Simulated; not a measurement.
# C₂H₆BFGe: a spread of methods and bases

Aim: run C₂H₆BFGe under a spread of inputs, and see what each costs and gives.

The runs use an electronic-structure code, Gaussian basis; the settings change from run to run.

### Step 1. The relaxed structure

The geometry comes from an earlier relaxation with PBE0-D4 in a triple-zeta def2 set; it is a stationary point, not always the lowest conformer.

SMILES `C[CH]1[GeH2][B]1F`, 11 atoms, charge 0, spin multiplicity 1.

Atoms are counted from 1 here; the program's logs count them from 0.

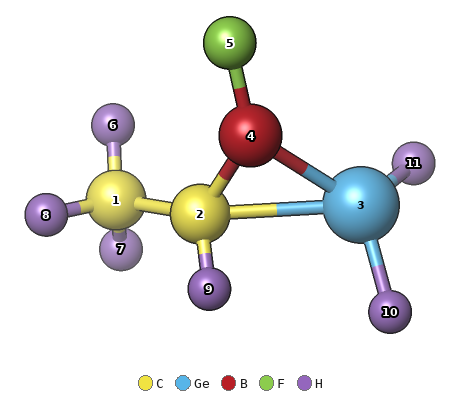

The geometry (carbon yellow, germanium blue, boron red, fluorine green, hydrogen purple); atoms are numbered from 1 in the order of the file.

### Step 2. LC-wPBE/aug-cc-pVDZ

Set apart from the defaults: relativity set to none.

Input file in.yaml:

```yaml
crystal:
  periodic: [false, false, false]
  atoms:
    - {symbol: C, position_ang: [-1.346385, -0.476791, 0.677798]}
    - {symbol: C, position_ang: [-0.136705, 0.358138, 0.350562]}
    - {symbol: Ge, position_ang: [1.789457, 0.046706, -0.669670]}
    - {symbol: B, position_ang: [0.111388, 1.070830, -0.930272]}
    - {symbol: F, position_ang: [-0.645670, 1.367456, -1.970694]}
    - {symbol: H, position_ang: [-1.844015, -0.833153, -0.225868]}
    - {symbol: H, position_ang: [-1.085491, -1.346203, 1.286041]}
    - {symbol: H, position_ang: [-2.077200, 0.111065, 1.243138]}
    - {symbol: H, position_ang: [0.434246, 0.686716, 1.220341]}
    - {symbol: H, position_ang: [2.776576, 0.204037, 0.489643]}
    - {symbol: H, position_ang: [2.089199, -1.245902, -1.450520]}
basis:
  gaussian: {orbitals: aug-cc-pVDZ}
hamiltonian: {xc: {name: LC-wPBE}, pseudopotentials: {relativity: none}}
```

On the command line:

```console
$ dft run in.yaml --threads 4 --pin off --events-out ev --progress --plain --max-ram 10444MiB
```

The log of the run:

```text
Functional definition: LC-wPBE
  name "LC-wPBE"
  cite "Vydrov & Scuseria, J. Chem. Phys. 125, 234109 (2006) doi:10.1063/1.2409292"
  cite "Heyd & Scuseria, J. Chem. Phys. 120, 7274 (2004) doi:10.1063/1.1668634"
  cite "Ernzerhof & Perdew, J. Chem. Phys. 109, 3313 (1998) doi:10.1063/1.476928"
  cite "Perdew, Burke & Ernzerhof, Phys. Rev. Lett. 77, 3865 (1996) doi:10.1103/PhysRevLett.77.3865"
  parent pbe
  parameter omega = 0.4/bohr
  exchange = pbe_x_sr(omega) + exact_x_lr(omega)
  correlation = pbe_c
1672 factors; their error is unknown
889 factors; integrals over basis functions are off by at most 5.0e-6 eV
mean field evaluation 1: about -62064.4855 eV, gradient 5.4e1 eV
mean field evaluation 2: about -62065.6170 eV, gradient 5.0e1 eV
mean field evaluation 4: about -62071.7032 eV, gradient 1.8e0 eV
mean field evaluation 8: about -62071.7151 eV, gradient 8.0e-2 eV
mean field evaluation 16: about -62071.6582 eV, gradient 1.5e-4 eV
mean field -62071.65818394 eV, -2281.0913645786 hartree, gradient 5.6e-5 eV, S^2 0.000000; 0 other end points of the search recorded, 0 dependent functions left out
reference -62071.65818395 eV, -2281.0913645791 hartree; 32, 32 occupied and 150, 150 virtual orbitals, 1672 factors
Total energy: -62071.65818395 eV, -2281.0913645791 hartree
```

Wall time 1.4 s (4 threads of AMD EPYC 9R45, shared host); peak memory 0.48 GiB.

### Step 3. wPBEh/cc-pVDZ

This run has a point charge of 0.50 e beside it, high accuracy.

Changes to in.yaml since step 2:

```diff
@@ -15,3 +15,5 @@
 basis:
-  gaussian: {orbitals: aug-cc-pVDZ}
-hamiltonian: {xc: {name: LC-wPBE}, pseudopotentials: {relativity: none}}
+  gaussian: {orbitals: cc-pVDZ, point_charges: [{charge: 0.50, position_ang: [7.531, -0.686, 0.905]}]}
+hamiltonian: {xc: {name: wPBEh}}
+accuracy: high
+output: {forces: true}
```

Launched as before.

The log of the run:

```text
Functional definition: wPBEh
  name "wPBEh"
  cite "Heyd, Scuseria & Ernzerhof, J. Chem. Phys. 118, 8207 (2003) doi:10.1063/1.1564060"
  cite "Krukau, Vydrov, Izmaylov & Scuseria, J. Chem. Phys. 125, 224106 (2006) doi:10.1063/1.2404663"
  cite "Heyd & Scuseria, J. Chem. Phys. 120, 7274 (2004) doi:10.1063/1.1668634"
  cite "Ernzerhof & Perdew, J. Chem. Phys. 109, 3313 (1998) doi:10.1063/1.476928"
  cite "Perdew, Burke & Ernzerhof, Phys. Rev. Lett. 77, 3865 (1996) doi:10.1103/PhysRevLett.77.3865"
  parent pbe
  parameter a = 0.25
  parameter omega = 0.11/bohr
  exchange = wpbe_x - a*pbe_x_sr(omega) + a*exact_x_sr(omega)
  correlation = pbe_c
2660 factors; integrals over basis functions are off by at most 4.5e-9 eV
108 factors; integrals over basis functions are off by at most 2.3e-9 eV
mean field evaluation 1: about -62061.1557 eV, gradient 5.6e1 eV
mean field evaluation 2: about -62041.7888 eV, gradient 9.4e1 eV
mean field evaluation 4: about -62069.0510 eV, gradient 7.9e0 eV
mean field evaluation 8: about -62069.4336 eV, gradient 9.1e-1 eV
mean field evaluation 16: about -62069.4359 eV, gradient 5.3e-4 eV
mean field -62069.43587493 eV, -2281.0096962288 hartree, gradient 9.3e-9 eV, S^2 0.000000; 0 other end points of the search recorded, 0 dependent functions left out
the calculation of the forces begins
reference -62069.43587859 eV, -2281.0096963633 hartree; 32, 32 occupied and 81, 81 virtual orbitals, 2660 factors
Total energy: -62069.43587859 eV, -2281.0096963633 hartree
Atom 0 at    -1.346385    -0.476791     0.677798 Å, force     0.179529     0.064052    -0.072826 eV/Å
Atom 1 at    -0.136705     0.358138     0.350562 Å, force    -0.130598    -0.078743    -0.001911 eV/Å
Atom 2 at     1.789457     0.046706    -0.669670 Å, force    -0.031806     0.017213    -0.160279 eV/Å
Atom 3 at     0.111388     1.070830    -0.930272 Å, force     0.148111    -0.002260     0.223729 eV/Å
Atom 4 at    -0.645670     1.367456    -1.970694 Å, force    -0.201209     0.126836    -0.382925 eV/Å
Atom 5 at    -1.844015    -0.833153    -0.225868 Å, force    -0.139436    -0.091383    -0.230946 eV/Å
Atom 6 at    -1.085491    -1.346203     1.286041 Å, force     0.055035    -0.225022     0.164749 eV/Å
Atom 7 at    -2.077200     0.111065     1.243138 Å, force    -0.175117     0.161370     0.142858 eV/Å
Atom 8 at     0.434246     0.686716     1.220341 Å, force     0.141460     0.114698     0.234371 eV/Å
Atom 9 at     2.776576     0.204037     0.489643 Å, force     0.099323    -0.004775     0.111226 eV/Å
Atom 10 at     2.089199    -1.245902    -1.450520 Å, force     0.056668    -0.082787    -0.026545 eV/Å
Dipole moment:    -0.071867    -0.117304     0.241651 e Å
```

Wall time 3.2 s (4 threads of AMD EPYC 9R45, shared host); peak memory 0.56 GiB.

Largest force 0.451 eV/Å, dipole 1.34 D.

### Step 4. revPBE0/aug-cc-pVTZ

This run has atoms shaken by 0.03 Å.

Input file in.yaml:

```yaml
crystal:
  periodic: [false, false, false]
  atoms:
    - {symbol: C, position_ang: [-1.292216, -0.544424, 0.678718]}
    - {symbol: C, position_ang: [-0.156211, 0.357247, 0.370751]}
    - {symbol: Ge, position_ang: [1.828914, 0.127066, -0.652388]}
    - {symbol: B, position_ang: [0.086226, 1.100282, -0.924915]}
    - {symbol: F, position_ang: [-0.648745, 1.350545, -2.013705]}
    - {symbol: H, position_ang: [-1.867067, -0.874594, -0.236528]}
    - {symbol: H, position_ang: [-1.054874, -1.377734, 1.288448]}
    - {symbol: H, position_ang: [-2.057280, 0.137671, 1.206240]}
    - {symbol: H, position_ang: [0.385111, 0.634233, 1.194786]}
    - {symbol: H, position_ang: [2.823150, 0.181747, 0.450079]}
    - {symbol: H, position_ang: [2.128973, -1.285216, -1.427358]}
basis:
  gaussian: {orbitals: aug-cc-pVTZ}
hamiltonian: {xc: {name: revPBE0}}
output: {forces: true}
```

The command is unchanged.

The log of the run:

```text
Functional definition: revPBE0
  name "revPBE0"
  cite "Zhang & Yang, Phys. Rev. Lett. 80, 890 (1998) doi:10.1103/PhysRevLett.80.890"
  cite "Adamo & Barone, J. Chem. Phys. 110, 6158 (1999) doi:10.1063/1.478522"
  cite "Perdew, Burke & Ernzerhof, Phys. Rev. Lett. 77, 3865 (1996) doi:10.1103/PhysRevLett.77.3865"
  parameter a = 0.25
  parameter kappa = 1.245
  parameter beta = 0.06672455060314922
  exchange = (1 - a)*pbe_x(kappa = kappa, mu = beta*pi^2/3) + a*exact_x
  correlation = pbe_c(beta = beta)
1725 factors; their error is unknown
mean field evaluation 1: about -62066.2024 eV, gradient 7.4e1 eV
mean field evaluation 2: about -62028.5666 eV, gradient 1.3e2 eV
mean field evaluation 4: about -62078.9192 eV, gradient 1.2e1 eV
mean field evaluation 8: about -62079.2355 eV, gradient 3.3e-1 eV
mean field evaluation 16: about -62079.4634 eV, gradient 6.4e-3 eV
mean field -62079.46344605 eV, -2281.3782026707 hartree, gradient 4.2e-5 eV, S^2 0.000000; 0 other end points of the search recorded, 0 dependent functions left out
the calculation of the forces begins
reference -62079.46351428 eV, -2281.3782051782 hartree; 32, 32 occupied and 349, 349 virtual orbitals, 1725 factors
Total energy: -62079.46351428 eV, -2281.3782051782 hartree
Atom 0 at    -1.292216    -0.544424     0.678718 Å, force    -2.838431     1.802630    -0.942371 eV/Å
Atom 1 at    -0.156211     0.357247     0.370751 Å, force    -0.295161    -0.347095    -3.040678 eV/Å
Atom 2 at     1.828914     0.127066    -0.652388 Å, force    -0.575138    -1.198223    -1.330949 eV/Å
Atom 3 at     0.086226     1.100282    -0.924915 Å, force    -0.135941    -0.481729     0.169628 eV/Å
Atom 4 at    -0.648745     1.350545    -2.013705 Å, force     0.313486    -0.096883     0.565273 eV/Å
Atom 5 at    -1.867067    -0.874594    -0.236528 Å, force     0.830920     0.123350     0.834471 eV/Å
Atom 6 at    -1.054874    -1.377734     1.288448 Å, force     0.238157    -0.803454     0.659343 eV/Å
Atom 7 at    -2.057280     0.137671     1.206240 Å, force     0.824817    -1.226453    -0.295256 eV/Å
Atom 8 at     0.385111     0.634233     1.194786 Å, force     1.413415     0.890292     2.167841 eV/Å
Atom 9 at     2.823150     0.181747     0.450079 Å, force     0.484452     0.191717     0.778915 eV/Å
Atom 10 at     2.128973    -1.285216    -1.427358 Å, force    -0.260575     1.145848     0.433782 eV/Å
Dipole moment:     0.084518    -0.113746     0.305632 e Å
```

It took 6 s on 4 threads of AMD EPYC 9R45, shared host; peak memory 1.8 GiB.

Largest force 3.492 eV/Å, dipole 1.62 D.

### Step 5. BHLYP/STO-3G

Options: atoms shaken by 0.15 Å, D3(BJ) dispersion, the search for lower states set to full.

Input file in.yaml:

```yaml
crystal:
  periodic: [false, false, false]
  atoms:
    - {symbol: C, position_ang: [-1.357635, -0.401483, 0.686163]}
    - {symbol: C, position_ang: [0.114189, 0.274412, 0.293253]}
    - {symbol: Ge, position_ang: [1.497503, 0.136275, -0.468327]}
    - {symbol: B, position_ang: [-0.019945, 1.126021, -1.007114]}
    - {symbol: F, position_ang: [-0.807511, 1.524538, -1.670577]}
    - {symbol: H, position_ang: [-1.914320, -0.805868, -0.244895]}
    - {symbol: H, position_ang: [-1.045736, -1.252515, 1.643472]}
    - {symbol: H, position_ang: [-2.415836, 0.200704, 1.197938]}
    - {symbol: H, position_ang: [0.401110, 0.545119, 1.387241]}
    - {symbol: H, position_ang: [2.778690, 0.380982, 0.412765]}
    - {symbol: H, position_ang: [2.050724, -1.238312, -1.420032]}
basis:
  gaussian: {orbitals: STO-3G}
hamiltonian: {xc: {name: BHLYP}, dispersion: d3bj}
scf: {lower_state_search: full}
```

The command is unchanged.

The log of the run:

```text
Functional definition: BHLYP
  name "BHLYP"
  cite "Becke, J. Chem. Phys. 98, 1372 (1993) doi:10.1063/1.464304"
  cite "Becke, Phys. Rev. A 38, 3098 (1988) doi:10.1103/PhysRevA.38.3098"
  cite "Lee, Yang & Parr, Phys. Rev. B 37, 785 (1988) doi:10.1103/PhysRevB.37.785"
  parameter a = 0.5
  exchange = (1 - a)*b88_x + a*exact_x
  correlation = lyp_c
548 factors; integrals over basis functions are off by at most 5.2e-5 eV
mean field evaluation 1: about -61350.1993 eV, gradient 1.8e1 eV
mean field evaluation 2: about -61350.2066 eV, gradient 1.8e1 eV
mean field evaluation 4: about -61351.4918 eV, gradient 1.4e0 eV
mean field evaluation 8: about -61351.4996 eV, gradient 3.3e-2 eV
mean field evaluation 16: about -61351.4996 eV, gradient 1.6e-5 eV
mean field -61351.49963040 eV, -2254.6260258772 hartree, gradient 1.6e-5 eV, S^2 0.000000; 0 other end points of the search recorded, 0 dependent functions left out
reference -61351.49976163 eV, -2254.6260306998 hartree; 32, 32 occupied and 12, 12 virtual orbitals, 548 factors
Total energy: -61351.82341716 eV, -2254.6379248211 hartree
```

Wall time 0.3 s (4 threads of AMD EPYC 9R45, shared host).

### Step 6. PBE0-DH/def2-TZVPD

Set apart from the defaults: multiplicity 3, high accuracy.

Input file in.yaml:

```yaml
crystal:
  periodic: [false, false, false]
  atoms:
    - {symbol: C, position_ang: [-1.346385, -0.476791, 0.677798]}
    - {symbol: C, position_ang: [-0.136705, 0.358138, 0.350562]}
    - {symbol: Ge, position_ang: [1.789457, 0.046706, -0.669670]}
    - {symbol: B, position_ang: [0.111388, 1.070830, -0.930272]}
    - {symbol: F, position_ang: [-0.645670, 1.367456, -1.970694]}
    - {symbol: H, position_ang: [-1.844015, -0.833153, -0.225868]}
    - {symbol: H, position_ang: [-1.085491, -1.346203, 1.286041]}
    - {symbol: H, position_ang: [-2.077200, 0.111065, 1.243138]}
    - {symbol: H, position_ang: [0.434246, 0.686716, 1.220341]}
    - {symbol: H, position_ang: [2.776576, 0.204037, 0.489643]}
    - {symbol: H, position_ang: [2.089199, -1.245902, -1.450520]}
basis:
  gaussian: {orbitals: def2-TZVPD}
magnetization: {spin_polarized: true, initial_magnetization: 2}
hamiltonian: {xc: {name: PBE0-DH}}
accuracy: high
output: {forces: true}
```

Launched as before.

The log of the run:

```text
Functional definition: PBE0-DH
  name "PBE0-DH"
  cite "Brémond & Adamo, J. Chem. Phys. 135, 024106 (2011) doi:10.1063/1.3604569"
  cite "Perdew, Burke & Ernzerhof, Phys. Rev. Lett. 77, 3865 (1996) doi:10.1103/PhysRevLett.77.3865"
  parameter a = 1/2
  parameter c = 1/8
  exchange = (1 - a)*pbe_x + a*exact_x
  correlation = (1 - c)*pbe_c + c*(mp2_os + mp2_ss)
4196 factors; integrals over basis functions are off by at most 4.7e-9 eV
mean field evaluation 1: about -62054.7309 eV, gradient 3.8e1 eV
mean field evaluation 2: about -62054.7922 eV, gradient 3.8e1 eV
mean field evaluation 4: about -62062.0187 eV, gradient 3.9e0 eV
mean field evaluation 8: about -62062.2249 eV, gradient 9.3e-1 eV
mean field evaluation 16: about -62062.2981 eV, gradient 4.3e-2 eV
mean field evaluation 32: about -62062.2983 eV, gradient 5.2e-5 eV
mean field -62062.29826389 eV, -2280.7473938613 hartree, gradient 4.6e-8 eV, S^2 2.015963; 4 other end points of the search recorded, 0 dependent functions left out
13 core orbitals not correlated: weight in the atoms' cores, before any rotation towards them, 1.000 or more for the frozen orbitals, at most 0.000 for the correlated occupied ones
reference -62062.29826684 eV, -2280.7473939696 hartree; 20, 18 occupied and 226, 228 virtual orbitals, 4196 factors
second order -30.52448077 eV of doubles, -0.00000000 eV of singles
the calculation of the forces begins
mean field evaluation 64: about -62062.2983 eV, gradient 4.6e-8 eV
Total energy: -62066.11382693 eV, -2280.8876132168 hartree
Atom 0 at    -1.346385    -0.476791     0.677798 Å, force     0.468498    -0.986839    -0.347785 eV/Å
Atom 1 at    -0.136705     0.358138     0.350562 Å, force    -1.579004     0.890115     0.210584 eV/Å
Atom 2 at     1.789457     0.046706    -0.669670 Å, force     3.441735    -1.960894    -0.653211 eV/Å
Atom 3 at     0.111388     1.070830    -0.930272 Å, force    -1.984885     2.293648     1.461643 eV/Å
Atom 4 at    -0.645670     1.367456    -1.970694 Å, force    -0.021151    -0.396259    -0.604169 eV/Å
Atom 5 at    -1.844015    -0.833153    -0.225868 Å, force     0.016108     0.065783     0.110150 eV/Å
Atom 6 at    -1.085491    -1.346203     1.286041 Å, force    -0.152315     0.058474    -0.007352 eV/Å
Atom 7 at    -2.077200     0.111065     1.243138 Å, force     0.296365     0.190499    -0.075176 eV/Å
Atom 8 at     0.434246     0.686716     1.220341 Å, force    -0.121042    -0.143253    -0.208112 eV/Å
Atom 9 at     2.776576     0.204037     0.489643 Å, force    -0.063556     0.258222    -0.229028 eV/Å
Atom 10 at     2.089199    -1.245902    -1.450520 Å, force    -0.300754    -0.269496     0.342457 eV/Å
Dipole moment:    -0.125524    -0.211931     0.446170 e Å
```

Run time: 54 s. Hardware: 4 threads of AMD EPYC 9R45, shared host; peak memory 2.6 GiB.

Largest force 4.015 eV/Å, dipole 2.45 D, ⟨S²⟩ 2.016.

### Step 7. wB97M-V/aug-cc-pVDZ

Changes to in.yaml since step 6:

```diff
@@ -15,6 +15,3 @@
 basis:
-  gaussian: {orbitals: def2-TZVPD}
-magnetization: {spin_polarized: true, initial_magnetization: 2}
-hamiltonian: {xc: {name: PBE0-DH}}
-accuracy: high
-output: {forces: true}
+  gaussian: {orbitals: aug-cc-pVDZ}
+hamiltonian: {xc: {name: wB97M-V}}
```

Launched as before.

The log of the run:

```text
Functional definition: wB97M-V
  name "wB97M-V"
  cite "Mardirossian & Head-Gordon, J. Chem. Phys. 144, 214110 (2016) doi:10.1063/1.4952647"
  cite "Becke, J. Chem. Phys. 107, 8554 (1997) doi:10.1063/1.475007"
  cite "Vydrov & Van Voorhis, J. Chem. Phys. 133, 244103 (2010) doi:10.1063/1.3521275"
  # Of w^i u^j: cxij and so on, Table III.
  parameter omega = 0.3/bohr
  parameter cx = 0.15
  parameter cx01 = 1.007
  parameter cx10 = 0.259
  parameter css00 = 0.443
  parameter css04 = -1.437
  parameter css10 = -4.535
  parameter css20 = -3.390
  parameter css43 = 4.278
  parameter cos00 = 1.000
  parameter cos10 = 1.358
  parameter cos20 = 2.924
  parameter cos21 = -8.812
  parameter cos60 = -1.390
  parameter cos61 = 9.142
  parameter b = 6.0
  parameter c = 0.01
  gx(w, u) = 1 - cx + cx01*u + cx10*w
  gss(w, u) = css00 + css04*u^4 + css10*w + css20*w^2 + css43*w^4*u^3
  gos(w, u) = cos00 + cos10*w + (cos20 + cos21*u)*w^2 + (cos60 + cos61*u)*w^6
  exchange = spin_sum(e_x_unif_sr(omega)*gx(b97_w, b97_u_x)) + cx*exact_x_sr(omega) + exact_x_lr(omega)
  correlation = spin_sum(e_c_pw_mod_same_spin*gss(b97_w, b97_u_same))
      + integral(e_c_pw_mod_opposite_spin*gos(b97_w_opposite, b97_u_opposite)) + vv10(b, c)
1701 factors; their error is unknown
740 factors; integrals over basis functions are off by at most 4.4e-6 eV
mean field evaluation 1: about -62068.9465 eV, gradient 5.7e1 eV
mean field evaluation 2: about -62068.6204 eV, gradient 5.8e1 eV
mean field evaluation 4: about -62077.0850 eV, gradient 1.8e0 eV
mean field evaluation 8: about -62077.1004 eV, gradient 8.8e-2 eV
mean field evaluation 16: about -62077.2169 eV, gradient 1.8e-4 eV
mean field -62077.21692781 eV, -2281.2956446480 hartree, gradient 6.1e-5 eV, S^2 0.000000; 0 other end points of the search recorded, 0 dependent functions left out
reference -62077.21704073 eV, -2281.2956487977 hartree; 32, 32 occupied and 150, 150 virtual orbitals, 1701 factors
Total energy: -62077.21704073 eV, -2281.2956487977 hartree
```

Wall time 3.9 s (4 threads of AMD EPYC 9R45, shared host); peak memory 0.69 GiB.

### Step 8. wB97/pcseg-2

Set apart from the defaults: multiplicity 3, atoms shaken by 0.15 Å, a grid of angular degree 11.

Input file in.yaml:

```yaml
crystal:
  periodic: [false, false, false]
  atoms:
    - {symbol: C, position_ang: [-1.287650, -0.845477, 0.854035]}
    - {symbol: C, position_ang: [-0.116235, 0.198869, 0.507846]}
    - {symbol: Ge, position_ang: [1.668863, 0.001682, -0.552915]}
    - {symbol: B, position_ang: [0.002269, 1.227433, -0.924670]}
    - {symbol: F, position_ang: [-0.535629, 1.458058, -1.666228]}
    - {symbol: H, position_ang: [-1.922168, -0.931354, 0.031393]}
    - {symbol: H, position_ang: [-1.384646, -1.413383, 1.449077]}
    - {symbol: H, position_ang: [-1.944084, 0.002598, 1.111675]}
    - {symbol: H, position_ang: [0.498388, 0.640765, 1.330851]}
    - {symbol: H, position_ang: [2.973632, 0.191345, 0.592774]}
    - {symbol: H, position_ang: [2.269409, -1.072619, -1.480989]}
basis:
  gaussian: {orbitals: pcseg-2, final_grid: {core_spheres: 5, valence_spheres: 4, degree: 11}}
magnetization: {spin_polarized: true, initial_magnetization: 2}
hamiltonian: {xc: {name: wB97}}
output: {forces: true}
```

The command is unchanged.

The log of the run:

```text
Functional definition: wB97
  name "wB97"
  cite "Chai & Head-Gordon, J. Chem. Phys. 128, 084106 (2008) doi:10.1063/1.2834918"
  cite "Becke, J. Chem. Phys. 107, 8554 (1997) doi:10.1063/1.475007"
  parameter omega = 0.4/bohr
  parameter cx1 = 1.13116
  parameter cx2 = -2.74915
  parameter cx3 = 12.0900
  parameter cx4 = -5.71642
  parameter css1 = -2.55352
  parameter css2 = 11.8926
  parameter css3 = -26.9452
  parameter css4 = 17.0927
  parameter cos1 = 3.99051
  parameter cos2 = -17.0066
  parameter cos3 = 1.07292
  parameter cos4 = 8.88211
  # The coefficients of nought are those of the uniform gas.
  exchange = spin_sum(e_x_unif_sr(omega)*poly(b97_u_x, 1, cx1, cx2, cx3, cx4)) + exact_x_lr(omega)
  correlation = spin_sum(e_c_pw_same_spin*poly(b97_u_same, 1, css1, css2, css3, css4))
      + integral(e_c_pw_opposite_spin*poly(b97_u_opposite, 1, cos1, cos2, cos3, cos4))
1337 factors; their error is unknown
428 factors; integrals over basis functions are off by at most 3.8e-5 eV
mean field evaluation 1: about -62068.3497 eV, gradient 3.9e1 eV
mean field evaluation 2: about -62070.4593 eV, gradient 3.3e1 eV
mean field evaluation 4: about -62074.8917 eV, gradient 2.1e0 eV
mean field evaluation 8: about -62074.9916 eV, gradient 8.6e-1 eV
mean field evaluation 16: about -62074.9315 eV, gradient 1.9e-2 eV
mean field evaluation 32: about -62074.9316 eV, gradient 5.1e-5 eV
mean field -62074.93155953 eV, -2281.2116589130 hartree, gradient 5.1e-5 eV, S^2 2.006057; 4 other end points of the search recorded, 0 dependent functions left out
the calculation of the forces begins
reference -62074.93154705 eV, -2281.2116584544 hartree; 33, 31 occupied and 214, 216 virtual orbitals, 1337 factors
Total energy: -62074.93154705 eV, -2281.2116584544 hartree
Atom 0 at    -1.287650    -0.845477     0.854035 Å, force     2.024925    18.085576   -14.136902 eV/Å
Atom 1 at    -0.116235     0.198869     0.507846 Å, force     1.882968    -1.347459    -1.524749 eV/Å
Atom 2 at     1.668863     0.001682    -0.552915 Å, force     2.926700    -2.106280     2.214757 eV/Å
Atom 3 at     0.002269     1.227433    -0.924670 Å, force    31.957896   -11.987510    49.498693 eV/Å
Atom 4 at    -0.535629     1.458058    -1.666228 Å, force   -33.953273    13.442716   -47.355430 eV/Å
Atom 5 at    -1.922168    -0.931354     0.031393 Å, force    -0.291886    -1.578147    -2.173406 eV/Å
Atom 6 at    -1.384646    -1.413383     1.449077 Å, force    -0.887881   -14.095281    14.183146 eV/Å
Atom 7 at    -1.944084     0.002598     1.111675 Å, force    -0.230215    -0.244030     1.388248 eV/Å
Atom 8 at     0.498388     0.640765     1.330851 Å, force    -1.320176    -0.091869    -0.515003 eV/Å
Atom 9 at     2.973632     0.191345     0.592774 Å, force    -1.703072     0.353164    -1.674760 eV/Å
Atom 10 at     2.269409    -1.072619    -1.480989 Å, force    -0.405986    -0.430881     0.095405 eV/Å
Dipole moment:    -0.412232    -0.098485    -0.155159 e Å
```

Wall time 4.1 s (4 threads of AMD EPYC 9R45, shared host); peak memory 0.85 GiB.

Largest force 60.126 eV/Å, dipole 2.17 D, ⟨S²⟩ 2.006.

[end of part 1 of 2]
